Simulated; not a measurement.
# The vacancy V_Cs in CsBr (Pm-3m) at charge 0, part 2 of 2

How does the lattice of CsBr (Pm-3m) respond to V_Cs at charge 0, and which states lie at the filling edge? The model is a cell of 54 host atoms with 1 Cs taken out.

Plane-wave PAW DFT, PBEsol; relaxation and single points of a defect supercell.

So far: The structure; Relaxation, PBEsol; Relaxing the atoms.

### 4. Single point

Level of this step: plane-wave PAW DFT, PBEsol; single point of a neutral defect supercell on the structure relaxed with PBEsol; PAW set soft_1.

Defect states can disperse in a cell of this size, so the energy is taken again at a 2×2×2 shifted mesh, on the relaxed structure. This run also reports how far each state near the gap is spread, and the spin density at the nuclei.

The sampling is now a 2×2×2 shifted mesh.

Input file q0_M1.point/input.yaml:

```yaml
crystal:
  checkpoint: "../q0_M1.relax_smeared.run"
  host: checkpoint
basis:
  ecutwfc: 420
  xc_grid: 2
hamiltonian:
  xc: pbesol
  pseudopotentials: { kind: paw, paw: { folder: soft_1 }, xc_functional: pbe }
kpoints:
  mp_grid: { grid: [2, 2, 2], shift: [0.5, 0.5, 0.5] }
magnetization:
  spin_polarized: true
  initial_magnetization: 1
  spin_locking: { lock_magnetization: hard }
scf:
  occupations: { method: fermi_dirac, width: 0.01 }
  max_iter: 100
output:
  forces: true
  eigenvalues: true
  charged_corrections:
    epsilon: 2.98
    static_epsilon: 12.13
    defect_position: [0.666667, 0.666667, 0.666667]
  eigenstates: { localisation: true }
  populations: true
  efg: {}
checkpoint:
  read: "../q0_M1.relax_smeared.run"
  write: "../q0_M1.point.run"
  compress: false
  write_wavefunctions: false
  write_every: 100000
```

On the command line:

```console
$ dft run input.yaml --threads 4 --pin off --max-ram 15073MiB --backend cpu --events-out ev --progress --plain --runs-dir out
```

Numbers of over 12 decimals in the logs are rounded to 6 here.

Output:

```text
[...]
crystal.checkpoint: the structure is that of <dir>, a `relax` run, at its step 4: its result, under pbesol at a charge of 0 e; 53 atoms read, 0 with a starting moment; crystal.structure_sha256 for this input is
Cs: output.efg is read without spin–orbit coupling, which moves field gradients at and beside such atoms by some per cent and up to a factor of two; PAW files take it under magnetization.noncollinear and magnetization.spin_orbit
[...]
Crystal: 53 atoms, lattice volume = 2061.928 Å³
Basis set: ecut = 420 eV, 40339 PW (Γ), exchange–correlation on 180×180×180 points (8 copies of the dense FFT grid, shifted against one another)
Bands: 265, of which v1, the nominal top of the filled ones, is band 212 counted from 1 (211 counted from 0)
Symmetry: 1 space group operations
[...]
k-points: 4 of 8 (time reversal used)
[...]
SCF iter   9: F=-219210.888372 eV  HF=-219210.888372 eV  |F-HF|=2.33e-8  |Δ(HF+E_count)|=   1.44e-8  Δρ=6.78e-7 (↑4.93e-7 ↓6.78e-7)  dr2=1.73e-8  dr2_m=3.82e-9  M=1.000 μB ∫|m|=1.016 μB  ethr=2.36e-11  ⟨swp⟩=6.6  Hψ=6794  notcnv=0
SCF 1 converged in 9 iterations: F = -219210.888372 eV  dr2 = 1.73e-8
[...]
SCF converged after 9 iterations
Stability checked in part: among states of this total moment the steps that led to this state did not find it unstable. No probe was made; neither looks for a lower state of another moment (fixed_total_moment; see scf.lower_state_search)
Magnetization: 1.0000 μB (212.0000 up, 211.0000 down)
Absolute magnetization: 1.0107 μB (∫|ρ↑−ρ↓|, with the PAW one-centre terms)
[...]
Per-site moments (μB) at R_I (Å): [(0.000906908, 1.472300), (0.015910, 1.506198), (0.000933938, 1.471590), [... 50 left out ...]
Free energy (F): -219210.888372 eV
[...]
Internal energy: -219210.867924 eV  (E = F + TS)
E sigma→0 (E₀):  -219210.878148 eV
Entropy (-TS):   -0.020448 eV (-0.386 meV/atom)
Fermi energy:    2.962680 (↑ 5.473961, ↓ 2.962680) eV
[...]
--- Forces (eV/Å), atoms counted from 1 ---
  atom   1  Cs    -0.00235462    -0.00307895    -0.00381393
  atom   2  Br     0.00219724     0.00033557    -0.00213429
  [... 25 atoms left out ...]
  atom  28  Br    -0.01208380    -0.00812701    -0.00620007
  [... 1 atom left out ...]
  atom  30  Br    -0.00902288    -0.00594628     0.00337222
  [... 3 atoms left out ...]
  atom  34  Br    -0.00816309     0.00474903    -0.00731072
  atom  35  Cs     0.00232139     0.00345432    -0.00091620
  atom  36  Br    -0.00551467     0.00500474     0.00453072
  [... 9 atoms left out ...]
  atom  46  Br     0.00414421    -0.00859647    -0.00744617
  atom  47  Cs     0.00142036     0.00602266    -0.00442639
  atom  48  Br     0.00363326    -0.00605222     0.00676251
  [... 3 atoms left out ...]
  atom  52  Br     0.00762445     0.00423143    -0.00614970
  atom  53  Br     0.00745783     0.00837962     0.01135080
  max |Σ_I F_I| component: 1.43e-5 eV/Å
--- PAW observables at the nuclei: V_zz in 10²¹ V/m², potentials from the cell's mean, atoms counted from 1 ---
  [... 54 lines on atoms farther from the defect left out ...]
  atom  28  Br V_zz =    -0.840496   η = 0.0323   by run symmetry: allowed
            electrostatic potential = -4907.830434 V   contact ρ = 300928.183975 e/Å³   contact ρ_s (e/Å³): all electrons -0.022755, valence -0.031621
  [... 2 lines on atoms farther from the defect left out ...]
  atom  30  Br V_zz =    -0.969260   η = 0.0514   by run symmetry: allowed
[...]
atom  34  Br V_zz =    -0.828597   η = 0.0382   by run symmetry: allowed
[...]
atom  35  Cs V_zz =    -2.009927   η = 0.0136   by run symmetry: allowed
[...]
atom  36  Br V_zz =    -0.889741   η = 0.0556   by run symmetry: allowed
[...]
atom  46  Br V_zz =    -0.716116   η = 0.0758   by run symmetry: allowed
[...]
atom  47  Cs V_zz =    -2.021081   η = 0.0195   by run symmetry: allowed
[...]
atom  48  Br V_zz =    -0.864563   η = 0.0490   by run symmetry: allowed
[...]
atom  52  Br V_zz =    -0.712165   η = 0.1214   by run symmetry: allowed
[...]
atom  53  Br V_zz =    -0.797549   η = 0.0097   by run symmetry: allowed
[...]
--- Band table (eV; the first three rows and the last of 8) ---
[...]
[... further k-points left out ...]
--- Löwdin populations: 53 sites ---
  site symbol       q [e]    m [muB]
     0     Cs      8.2470     0.0003
     1     Br      7.6561     0.0172
  [... 25 atoms left out ...]
    27     Br      7.6357     0.0556
  [... 1 atom left out ...]
    29     Br      7.6367     0.0541
  [... 3 atoms left out ...]
    33     Br      7.6351     0.0564
    34     Cs      8.2405     0.0002
    35     Br      7.6352     0.0563
  [... 9 atoms left out ...]
    45     Br      7.6335     0.0586
    46     Cs      8.2406     0.0002
    47     Br      7.6354     0.0560
  [... 3 atoms left out ...]
    51     Br      7.6337     0.0584
    52     Br      7.6353     0.0562
  spilling = 0.005289 (of n_electrons = 423.000000)
```

Elapsed: 7.2 min, on 4 threads of Arm Neoverse V1, shared host; peak memory 9.8 GiB; 26 min of CPU time.

The column dr2 measures how far the density is from self-consistency, as an energy; F and HF (Harris–Foulkes) agree once it is small.

Under PBEsol at a 2×2×2 shifted mesh the largest force component on this structure is 0.01 eV/Å.

States next to the filling edge at the first k-point, on the run's own zero (eigenstates.tsv). The participation number counts the atoms that a state is spread over, of 53; bands count from 0.

```csv
spin,band,energy (eV),occupation,participation,largest share on,share
down,206,2.917,0.99,10.6,Br28,0.18
down,207,2.920,0.99,16.3,Br48,0.10
down,208,2.921,0.98,16.1,Br36,0.12
down,209,2.948,0.82,18.0,Br52,0.08
down,210,2.958,0.61,27.1,Br46,0.05
down,211,2.958,0.61,27.0,Br52,0.05
down,212,8.016,0.00,52.9,Cs1,0.02
down,213,8.162,0.00,43.5,Cs1,0.03
down,214,8.162,0.00,43.5,Cs1,0.03
down,215,8.458,0.00,39.3,Cs15,0.04
down,216,8.475,0.00,40.0,Cs43,0.05
up,206,2.878,1.00,14.0,Br28,0.14
up,207,2.886,1.00,18.4,Br24,0.08
up,208,2.886,1.00,18.4,Br48,0.09
up,209,2.907,1.00,20.7,Br36,0.07
up,210,2.929,1.00,28.8,Br12,0.05
up,211,2.929,1.00,28.8,Br44,0.05
up,212,8.011,0.00,52.9,Cs1,0.02
up,213,8.160,0.00,43.5,Cs1,0.03
up,214,8.160,0.00,43.5,Cs1,0.03
up,215,8.457,0.00,39.3,Cs15,0.04
up,216,8.473,0.00,40.0,Cs43,0.05
```

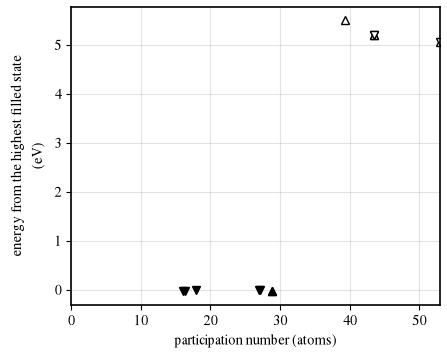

States next to the filling edge at the first k-point: energy against spread. Filled marks are occupied, open marks empty; triangles up and down are the spins.

Löwdin populations of the atoms near the centre, and their excess over far atoms of the same element, which can also hold differences between inequivalent host sites (the log counts sites from 0):

```csv
atom,distance from the centre (Å),electrons,excess
Br46,3.79,7.634,-0.015
Br28,3.80,7.636,-0.013
Br48,3.80,7.635,-0.013
Br53,3.80,7.635,-0.013
Br52,3.80,7.634,-0.015
Br30,3.80,7.637,-0.012
Br34,3.81,7.635,-0.013
Br36,3.81,7.635,-0.013
```

The largest moments in the atoms' spheres: Br46 0.05, Br52 0.05, Br34 0.05, Br36 0.05, Br53 0.05, Br48 0.05 μB.

Contact couplings A = (2/3) μ0 ge μB gN μN ρs / (2S h), for each element's most abundant magnetic isotope:

| atom | isotope | distance from the centre (Å) | contact spin density (e/Å³) | A (MHz) |
| --- | --- | --- | --- | --- |
| Br46 | 79Br | 3.79 | -0.0241 | -4.0 |
| Br52 | 79Br | 3.80 | -0.0239 | -4.0 |
| Br34 | 79Br | 3.81 | -0.0232 | -3.9 |
| Br36 | 79Br | 3.81 | -0.0232 | -3.9 |
| Br48 | 79Br | 3.80 | -0.0230 | -3.8 |
| Br53 | 79Br | 3.80 | -0.0230 | -3.8 |
| Br28 | 79Br | 3.80 | -0.0228 | -3.8 |
| Br30 | 79Br | 3.80 | -0.0222 | -3.7 |
| Br40 | 79Br | 7.03 | -0.0158 | -2.6 |
| Br10 | 79Br | 7.03 | -0.0153 | -2.6 |

From the caveats of place-levels on the PBEsol run of this state at a 2×2×2 shifted mesh, each cut to its opening words:

- charge 0 (1 μB): its alignment with the host at atomic sites is doubtful: the mean over the far sites moves by +0.0583 eV from their farther parts to their nearer, more than [...]

### 5. What came out

- charge: 0
- total moment: 1.00 μB, locked in the input
- energy gained in the first finished relaxation of this state as set up: 0.27 eV, from the randomly displaced start
- largest displacement from the ideal sites: 0.19 Å
- atoms nearest to the centre: Br 3.79, Br 3.80, Br 3.80, Br 3.80, Br 3.80, Br 3.80, Br 3.81, Br 3.81 Å
- states at the filling edge: filled in part
- largest moment in an atom's sphere: 0.05 μB on Br46; 7 others come within a tenth of that

**Reading.** At charge 0 the cell relaxes by 0.27 eV from its start (a figure that depends in part on that start) in its first finished relaxation; after the last one (PBEsol) atoms stand up to 0.19 Å from the ideal sites. place-levels (PBEsol) holds charge 0 at 1 μB, and puts (+1/0) at 0.00 eV (with band filling) and (0/−1) at 0.07 eV above the valence top, with a gap of 4.45 eV. The energy fell by 0.270 eV from the randomly displaced start; against the sites as typed, Cs35 ends farthest off, by 0.19 Å, once the mean shift is taken out. Under PBEsol at a 2×2×2 shifted mesh, some levels at the filling edge are filled in part, under a smearing of 0.01 eV. Under PBEsol the spin or a carrier reads as spread out; as far as it is, those hyperfine couplings shrink as the cell grows and aren't those of a centre alone. Fixed occupations did not converge here, and a width of 0.01 eV did. Keep in mind: PBEsol makes the gap too small and tends to spread out bound carriers; spin–orbit coupling, which can matter with heavy atoms, is left out.

[Logs are printed without paths, hosts, clocks, repeated set-up lines and the standing remarks that a program may print on its own settings, such as how far it seeks lower states.]

[Hosts, paths, dates, database ids (printed as entryN), source tags and the programs' standing remarks are cut or masked in the printed files.]

[A defect's name tells the site on which it was built; relaxed atoms can leave that site.]

[For some hosts the program warned that the k-mesh of the response run may be too coarse for force constants and the static dielectric constant; such warnings are not shown here.]
